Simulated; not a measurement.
# GaSe: band edges against volume, part 2 of 5

Aim: follow the gap, extrema and masses of GaSe with volume. The cell was relaxed beforehand at this level; its volume lies 7.5 % under that of the starting entry.

DFT PBEsol, scalar-relativistic, plane waves, PAW.

So far. Step 2 (Tighter thresholds): Little changed from the start: no atom moved by 0.005 Å and no cell edge by 0.1 %.

**3. Another volume, V/V0 1.06**

Only what the input leaves free is relaxed, among it some of the cell's degrees of freedom.

The next volume of the series.

The cell differs from the one that the last finished run ended in (a 8.449 → 8.614 Å, b 8.449 → 8.614 Å, c 8.449 → 8.614 Å).

input.yaml

```yaml
crystal:
  lattice:
    - [1.9103184345, 1.1029228624, 8.3271295673]
    - [-1.9103184345, 1.1029228624, 8.3271295673]
    - [0.0, -2.2058457248, 8.3271295673]
  atoms:
    - { symbol: Ga, position: [0.0498082527, 0.0498082527, 0.0498082527] }
    - { symbol: Ga, position: [0.9505371293, 0.9505371293, 0.9505371293] }
    - { symbol: Se, position: [0.7642876792, 0.7642876792, 0.7642876792] }
    - { symbol: Se, position: [0.5693669388, 0.5693669388, 0.5693669388] }
kpoints:
  mp_grid: { grid: [9, 9, 9] }
hamiltonian:
  xc: pbesol
scf:
  occupations: { method: gaussian, width: 0.02 }
output:
  forces: true
  stress: true
  eigenvalues: true
  write_density: true
  write_potential: true
  elf: true
  volumetric_format: npy
relax:
  adjacent_minimum: "off"
  f_tol: 0.001
  max_steps: 60
  cell: { stress_tol: 0.02, fix: [volume] }
```

Run with:

```bash
$ dft run input.yaml --threads 4 --pin off --max-ram 8192MiB --backend cpu --events-out ev --progress --plain --runs-dir out
```

Numbers of over 12 decimals in the logs are rounded to 6 here.

The program printed:

```text
[...]
Crystal: 4 atoms, lattice volume = 105.268 Å³
Basis set: ecut = 420 eV, 2037 PW (Γ), FFT grids on a1−a2, a2, −a2+a3, exchange–correlation on 54×120×54 points (8 copies of the dense FFT grid, shifted against one another)
Bands: 35, of which v1, the nominal top of the filled ones, is band 29 counted from 1 (28 counted from 0)
Symmetry: 6 space group operations
[...]
k-points: 85 of 729 (time reversal used)
[...]
SCF iter   1: F=—  HF=-18336.989849 eV  |F-HF|=—  |Δ(HF+E_count)|=         —  Δρ=2.76e-3  dr2=1.19e-2  ethr=1.77e-3  ⟨swp⟩=6.1  Hψ=11027  notcnv=0
[...]
SCF iter   7: F=-18336.985644 eV  HF=-18336.985644 eV  |F-HF|=3.09e-8  |Δ(HF+E_count)|=   2.22e-7  Δρ=4.75e-6  dr2=2.75e-8  ethr=1.72e-10  ⟨swp⟩=11.9  Hψ=20689  notcnv=0
SCF 1 converged in 7 iterations: F = -18336.985644 eV  dr2 = 2.75e-8
  Residual-converged pass: ⟨swp⟩=1.0  Hψ=3316  notcnv=0  max |occ|·‖R‖ = 7.1e-9 eV (tolerance 1.0e-8 eV)  dr2=2.75e-8  dr2_onsite=1.48e-8  max |Δocc| = 1.8e-241
[...]
relax step   1: F+E_penalty+E_count = -18336.98564450 eV  Δ(F+E_penalty+E_count) = +0.000e0 eV  max|allowed force component| = 4.145e-1 eV/Å  Δτ_max = 0.0000 Å  P = -2.971 GPa  Ω = 105.268 Å³  fix = [volume]  reactions: volume -2.971 GPa  (7 SCF iters, dr2 threshold 1.00e-7 eV, accepted)
Basis set: ecut = 420 eV, 2057 PW (Γ), FFT grids on a1−a2, a2, −a2+a3, exchange–correlation on 54×120×54 points (8 copies of the dense FFT grid, shifted against one another)
[...]
SCF iter   8: F=-18337.026211 eV  HF=-18337.026211 eV  |F-HF|=7.36e-8  |Δ(HF+E_count)|=   1.07e-6  Δρ=5.20e-6  dr2=3.27e-8  ethr=6.90e-10  ⟨swp⟩=10.6  Hψ=25346  notcnv=0
SCF 2 converged in 8 iterations: F = -18337.026211 eV  dr2 = 3.27e-8
[...]
relax step   2: F+E_penalty+E_count = -18337.02621069 eV  Δ(F+E_penalty+E_count) = -4.057e-2 eV  max|allowed force component| = 1.312e-1 eV/Å  Δτ_max = 0.1142 Å  P = -0.654 GPa  Ω = 105.268 Å³  energy of the carried Pulay correction = +5.252e-18 eV  fix = [volume]  reactions: volume -0.654 GPa  (8 SCF iters, dr2 threshold 4.00e-7 eV, accepted)
Basis set: ecut = 420 eV, 2069 PW (Γ), FFT grids on a1−a2, a2, −a2+a3, exchange–correlation on 54×120×54 points (8 copies of the dense FFT grid, shifted against one another)
[...]
SCF iter   6: F=-18337.034668 eV  HF=-18337.034668 eV  |F-HF|=2.99e-8  |Δ(HF+E_count)|=   4.49e-7  Δρ=6.42e-6  dr2=6.80e-8  ethr=6.90e-10  ⟨swp⟩=10.1  Hψ=26767  notcnv=0
SCF 3 converged in 6 iterations: F = -18337.034668 eV  dr2 = 6.80e-8
relax step   3: F+E_penalty+E_count = -18337.03466759 eV  Δ(F+E_penalty+E_count) = -8.457e-3 eV  max|allowed force component| = 3.135e-2 eV/Å  Δτ_max = 0.0167 Å  P = -0.512 GPa  Ω = 105.268 Å³  energy of the carried Pulay correction = +1.050e-17 eV  fix = [volume]  reactions: volume -0.512 GPa  (6 SCF iters, dr2 threshold 4.00e-7 eV, accepted)
[...]
relax step   4: F+E_penalty+E_count = -18337.03620035 eV  Δ(F+E_penalty+E_count) = -1.533e-3 eV  max|allowed force component| = 1.041e-2 eV/Å  Δτ_max = 0.0114 Å  P = -0.293 GPa  Ω = 105.268 Å³  energy of the carried Pulay correction = +7.877e-17 eV  fix = [volume]  reactions: volume -0.293 GPa  (6 SCF iters, dr2 threshold 3.13e-7 eV, accepted)
[...]
relax step   5: F+E_penalty+E_count = -18337.03620715 eV  Δ(F+E_penalty+E_count) = -6.793e-6 eV  max|allowed force component| = 2.715e-4 eV/Å  Δτ_max = 0.0008 Å  P = -0.296 GPa  Ω = 105.268 Å³  energy of the carried Pulay correction = +7.877e-17 eV  fix = [volume]  reactions: volume -0.296 GPa  (4 SCF iters, dr2 threshold 6.78e-9 eV, accepted)
[...]
SCF iter   9: F=-18337.036201 eV  HF=-18337.036201 eV  |F-HF|=3.64e-12  |Δ(HF+E_count)|=  3.64e-12  Δρ=3.87e-8  dr2=2.93e-12  ethr=1.00e-12  ⟨swp⟩=5.3  Hψ=13308  notcnv=0
SCF 6 converged in 9 iterations: F = -18337.036201 eV  dr2 = 2.93e-12
relax step   6: F+E_penalty+E_count = -18337.03620110 eV  Δ(F+E_penalty+E_count) = +6.044e-6 eV  max|allowed force component| = 1.861e-4 eV/Å  Δτ_max = 0.0000 Å  P = -0.294 GPa  Ω = 105.268 Å³  fix = [volume]  reactions: volume -0.294 GPa  stress off target by 1.94e-3 GPa on what of the cell is left free  SCF on the basis re-selected at this cell (its energy is not comparable with the rows above)  (9 SCF iters)
basis re-selected at this cell: Δ(F+E_penalty+E_count) = +6.044e-6 eV, ΔP = +0.002 GPa vs the last step (what re-selecting the basis moved, of the pressure what is left beyond the Pulay correction that the steps carried, after the strain that the cell walked since its last selection, with what the two solves' SCF thresholds leave and, on support functions, any second-order correction that the steps lacked; it is no m [...]
SCF converged after 9 iterations
Free energy (F): -18337.036201 eV
[...]
Internal energy: -18337.036201 eV  (E = F + TS)
E sigma→0 (E₀):  -18337.036201 eV
Fermi energy:    6.662911 eV
[...]
--- Forces (eV/Å), atoms counted from 1 ---
  atom   1  Ga    -0.00000000     0.00000000     0.00018616
  atom   2  Ga    -0.00000000     0.00000000    -0.00017005
  atom   3  Se    -0.00000000    -0.00000000    -0.00008443
  atom   4  Se     0.00000000    -0.00000000     0.00006847
  max |Σ_I F_I| component: 1.64e-7 eV/Å
--- Stress (GPa, compression-positive) ---
       -0.295258       0.000000       0.000000
        0.000000      -0.295258      -0.000000
        0.000000      -0.000000      -0.292350
  P = ⅓ Tr σ = -0.2943 GPa (-2.943 kbar)
--- Band table (eV; the first three rows and the last of 85) ---
  k-point 0: bands = [... 25 lower, 5.0398, 5.0398, 5.1403, 5.1403, 7.9886, 8.5449, 10.3734, 10.3734, ... 2 higher]
  k-point 1: bands = [... 25 lower, 4.3985, 4.8303, 4.9530, 5.2443, 8.6248, 9.1376, 9.9383, 10.6026, ... 2 higher]
  k-point 2: bands = [... 25 lower, 3.7193, 4.3804, 4.5407, 5.2914, 8.3986, 8.8476, 10.6399, 10.9633, ... 2 higher]
  k-point 84: bands = [... 25 lower, 4.1970, 4.8015, 4.9846, 5.9648, 8.1670, 9.1538, 10.0521, 10.5777, ... 2 higher]
--- Relaxed structure (5 steps of the walk, 5 accepted, 1 SCFs on fresh bases) ---
[...]
cell:  # Å, volume = 105.2683 Å³
    - [1.876185, 1.083216, 8.632876]
    - [-1.876185, 1.083216, 8.632876]
    - [0, -2.166432, 8.632876]
  atoms:
    - { symbol: Ga, position: [0.047175, 0.047175, 0.047175] }
    - { symbol: Ga, position: [0.953160, 0.953160, 0.953160] }
    - { symbol: Se, position: [0.759055, 0.759055, 0.759055] }
    - { symbol: Se, position: [0.574611, 0.574611, 0.574611] }
```

Run time: 48 s. Hardware: 4 threads of Arm Neoverse V2, shared host; peak memory 0.58 GiB; 3.1 min of CPU time.

The steps of the relaxation:

| step | energy less that of the first step (eV) | largest force component (eV/Å) | pressure (GPa) | volume (Å³) |
| --- | --- | --- | --- | --- |
| 1 | 0.0000 | 0.4145 | -2.97 | 105.27 |
| 2 | -0.0406 | 0.1312 | -0.65 | 105.27 |
| 3 | -0.0490 | 0.0313 | -0.51 | 105.27 |
| 4 | -0.0506 | 0.0104 | -0.29 | 105.27 |
| 5 | -0.0506 | 0.0003 | -0.30 | 105.27 |
| 6* | -0.0506 | 0.0002 | -0.29 | 105.27 |

Relaxation steps marked * repeat the geometry before them on a plane-wave basis chosen anew for their cell, so energy and pressure can jump there.

Forces are held to the 6 operations that the run works with; a distortion that breaks them can't arise in this run.

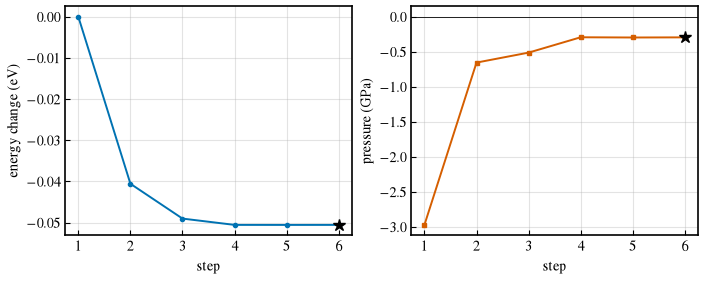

Energy and pressure along the relaxation. Stars mark steps on a basis chosen anew.

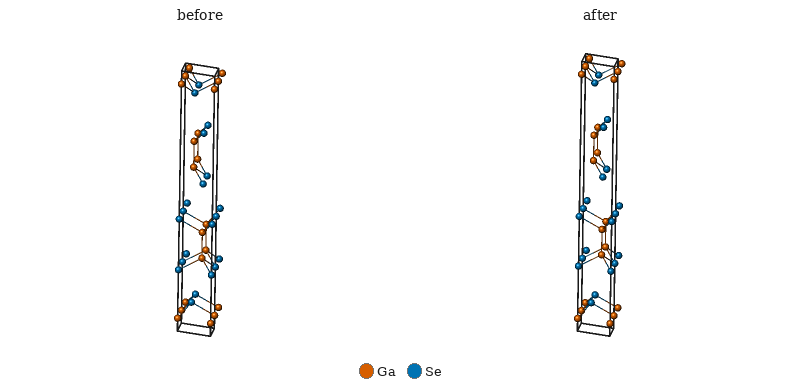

Before and after, at one scale. Bonds to atoms that aren't drawn are left out.

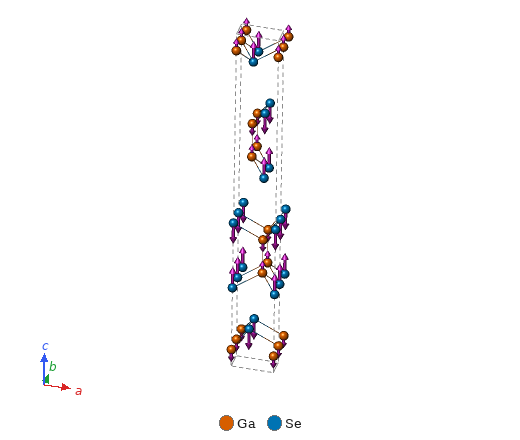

Displacements in the relaxation, exaggerated, measured against the changing cell; the longest in the cell stands for 0.14 Å. Bonds to atoms that aren't drawn are left out. 1×2×1 conventional cells are drawn. Some periodic images of atoms are drawn too.

| conventional cell, symmetrised | before | after | change |
| --- | --- | --- | --- |
| a (Å) | 3.821 | 3.752 | -1.8 % |
| b (Å) | 3.821 | 3.752 | -1.8 % |
| c (Å) | 24.981 | 25.899 | +3.7 % |
| volume (Å³/atom) | 26.32 | 26.32 | -0.0 % |

The atoms that moved most (Å, as changes of fractional coordinates times the final cell):

| atom | dx | dy | dz | length |
| --- | --- | --- | --- | --- |
| Se4 | 0.000 | 0.000 | 0.136 | 0.136 |
| Se3 | 0.000 | 0.000 | -0.136 | 0.136 |
| Ga1 | 0.000 | 0.000 | -0.068 | 0.068 |
| Ga2 | 0.000 | 0.000 | 0.068 | 0.068 |

The relaxed structure:

```xyz
4
Lattice="1.8762 1.0832 8.6329 -1.8762 1.0832 8.6329 0.0000 -2.1664 8.6329" Properties=species:S:1:pos:R:3 pbc="T T T"
Ga    0.0000    0.0000    1.2218
Ga    0.0000    0.0000   24.6855
Se    0.0000    0.0000   19.6585
Se    0.0000    0.0000   14.8816
```

This step gave:

```yaml
free_energy: -18337.0362 eV
pressure: -0.2943 GPa
energy_per_atom: -4584.2591 eV
volume_per_atom: 26.32 Å³
vbm_k: 0.4444, 0.4444, -0.4444
gap_on_the_ground_state_mesh: 1.396 eV
direct_gap_on_the_ground_state_mesh: 1.408 eV
```

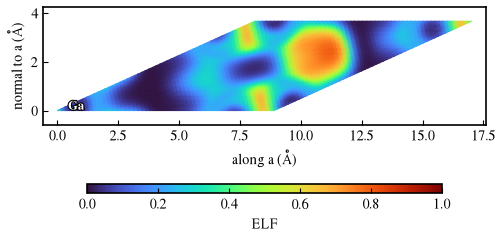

ELF in the ac plane of the cell as run, not the conventional one, at fractional y = 0.047, with atoms of Ga within 0.2 Å of it. It is the smooth field of the valence electrons, not physical close to the nuclei.

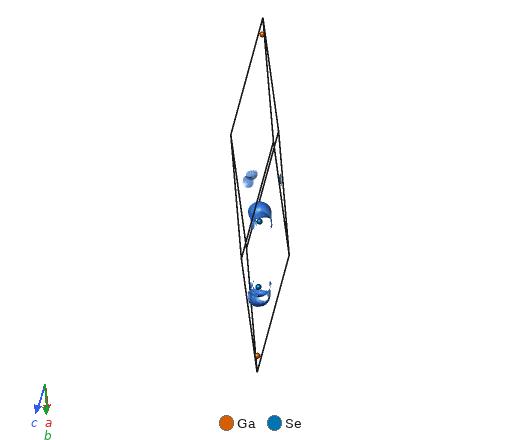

Surface of ELF = 0.8. Drawn on the cell as run, not the conventional one. Bonds to atoms that aren't drawn are left out.

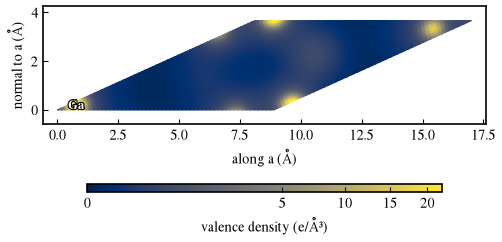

Valence density in the ac plane of the cell as run, not the conventional one, at fractional y = 0.047, with atoms of Ga within 0.2 Å of it. It is the smooth field of the valence electrons, not physical close to the nuclei. The colour scale is stretched toward low values.

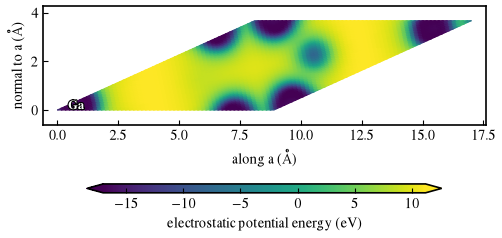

Electrostatic potential energy in the ac plane of the cell as run, not the conventional one, at fractional y = 0.047, with atoms of Ga within 0.2 Å of it. With pseudopotentials it is smooth inside the atoms' cores, unlike the true potential.

The relaxation ends with a largest force component of 1.9e-4 eV/Å.

**4. Bands over the whole zone, V/V0 1.06**

A mesh of 18×18×18 points at fixed density shows where the extrema lie and feeds the interpolation.

input.yaml

```yaml
crystal:
  lattice:
    - [1.8761851211, 1.0832159847, 8.6328755539]
    - [-1.8761851211, 1.0832159847, 8.6328755539]
    - [0.0, -2.1664319694, 8.6328755539]
  atoms:
    - { symbol: Ga, position: [0.0471749296, 0.0471749296, 0.0471749296] }
    - { symbol: Ga, position: [0.9531596784, 0.9531596784, 0.9531596784] }
    - { symbol: Se, position: [0.7590547265, 0.7590547265, 0.7590547265] }
    - { symbol: Se, position: [0.5746106654, 0.5746106654, 0.5746106654] }
kpoints:
  mp_grid: { grid: [9, 9, 9] }
  band_path:
    path:
      - [[0.0, 0.0, 0.0], [-0.5, -0.5, -0.5], [-0.5, -0.17716277, -0.82283723]]
      - [[-0.17716277, 0.17716277, -0.5], [0.0, 0.0, -0.5], [0.0, 0.0, 0.0], [0.0, 0.33858138, -0.33858138]]
      - [[-0.33858138, 0.0, -0.66141862], [-0.5, 0.0, -0.5], [0.0, 0.0, 0.0]]
    npoints: 8
hamiltonian:
  xc: pbesol
scf:
  occupations: { method: gaussian, width: 0.01 }
  n_extra_bands: 10
output:
  eigenvalues: true
  boltztrap: { nscf_kmesh: [18, 18, 18] }
checkpoint:
  read: start.run
  write: ck
  compress: false
  write_wavefunctions: false
  write_every: 100000
```

The program printed:

```text
Warning: checkpoint.read: basis.xc_grid differs: saved 2, current 1 (points along each axis for each point of the dense box; where the key is left out runs that use forces, runs that use the stress, dielectric runs by a finite field, finite-displacement phonons, runs of phonons.displacement_patterns under a GGA or a meta-GGA, phonons by method: dfpt, dielectric runs by the response, runs on support functions, runs on [...]
Warning: checkpoint.read: basis.fft_grid_basis: the saved state records [[1, -1, 0], [0, 1, 0], [0, -1, 1]]; without it this run's FFT boxes would lie on [[1, 0, -1], [0, 1, -1], [0, 0, 1]]; this run lays them on the saved basis, on which the saved density and orbitals are stored
[...]
Crystal: 4 atoms, lattice volume = 105.268 Å³
Basis set: ecut = 420 eV, 2069 PW (Γ), FFT grids on a1−a2, a2, −a2+a3
Bands: 39, of which v1, the nominal top of the filled ones, is band 29 counted from 1 (28 counted from 0)
Symmetry: 6 space group operations
[...]
k-points: 85 of 729 (time reversal used)
[...]
SCF iter   3: F=-18337.036210 eV  HF=-18337.036210 eV  |F-HF|=1.93e-10  |Δ(HF+E_count)|=  3.35e-10  Δρ=4.79e-7  dr2=1.62e-10  ethr=1.00e-12  ⟨swp⟩=1.0  Hψ=8670  notcnv=0
SCF 1 converged in 3 iterations: F = -18337.036210 eV  dr2 = 1.62e-10
[...]
NSCF: frozen V_eff on 59 k-points
[...]
SCF converged after 3 iterations
Free energy (F): -18337.036210 eV
[...]
Internal energy: -18337.036210 eV  (E = F + TS)
E sigma→0 (E₀):  -18337.036210 eV
Fermi energy:    6.662797 eV
[...]
--- Band table (eV; the first three rows and the last of 85) ---
  k-point 0: bands = [... 25 lower, 5.0398, 5.0398, 5.1403, 5.1403, 7.9886, 8.5449, 10.3734, 10.3734, ... 6 higher]
  k-point 1: bands = [... 25 lower, 4.3985, 4.8303, 4.9530, 5.2443, 8.6248, 9.1376, 9.9383, 10.6026, ... 6 higher]
  k-point 2: bands = [... 25 lower, 3.7193, 4.3804, 4.5407, 5.2914, 8.3986, 8.8476, 10.6399, 10.9633, ... 6 higher]
  k-point 84: bands = [... 25 lower, 4.1970, 4.8015, 4.9846, 5.9648, 8.1670, 9.1538, 10.0521, 10.5778, ... 6 higher]
```

It took 43 s on 4 threads; peak memory 1.2 GiB; 2.8 min of CPU time.

Electronic bands along the path, in eV, zero at the Fermi level of the run; v1 is the highest filled band, c1 the lowest empty one:

| point | v4 | v3 | v2 | v1 | c1 | c2 | c3 | c4 |
| --- | --- | --- | --- | --- | --- | --- | --- | --- |
| Γ | -1.62 | -1.62 | -1.52 | -1.52 | 1.33 | 1.88 | 3.71 | 3.71 |
| T | -1.65 | -1.49 | -1.49 | -0.67 | 0.67 | 1.88 | 3.69 | 3.69 |
| H2 | -4.60 | -3.23 | -2.69 | -2.51 | 1.40 | 2.30 | 3.58 | 4.43 |
| jump to H0 | -4.60 | -3.23 | -2.69 | -2.51 | 1.40 | 2.30 | 3.58 | 4.43 |
| L | -2.98 | -2.77 | -2.77 | -2.44 | 1.02 | 1.37 | 3.35 | 3.40 |
| Γ | -1.62 | -1.62 | -1.52 | -1.52 | 1.33 | 1.88 | 3.71 | 3.71 |
| S0 | -4.61 | -3.23 | -2.69 | -2.50 | 1.40 | 2.29 | 3.58 | 4.41 |
| jump to S2 | -4.61 | -3.23 | -2.69 | -2.50 | 1.40 | 2.29 | 3.58 | 4.41 |
| F | -3.03 | -2.95 | -2.71 | -2.34 | 0.98 | 1.38 | 3.12 | 3.38 |
| Γ | -1.62 | -1.62 | -1.52 | -1.52 | 1.33 | 1.88 | 3.71 | 3.71 |

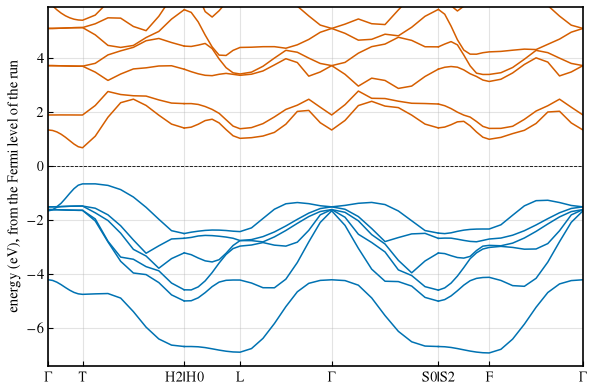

Electronic bands along the path; lines of filled and empty bands in two colours.

The path shows a nearly direct (within 0.01 eV) gap of 1.34 eV (valence top between T and H2, conduction bottom at T).

[end of part 2 of 5]

[Launcher and loader lines and one remark on files are left out of these logs.]

[Logs are printed without paths, hosts, clocks, repeated set-up lines and the standing remarks that a program may print on its own settings, such as how far it seeks lower states.]

[Hosts, paths, dates, database ids (printed as entryN), source tags and the programs' standing remarks are cut or masked in the printed files.]
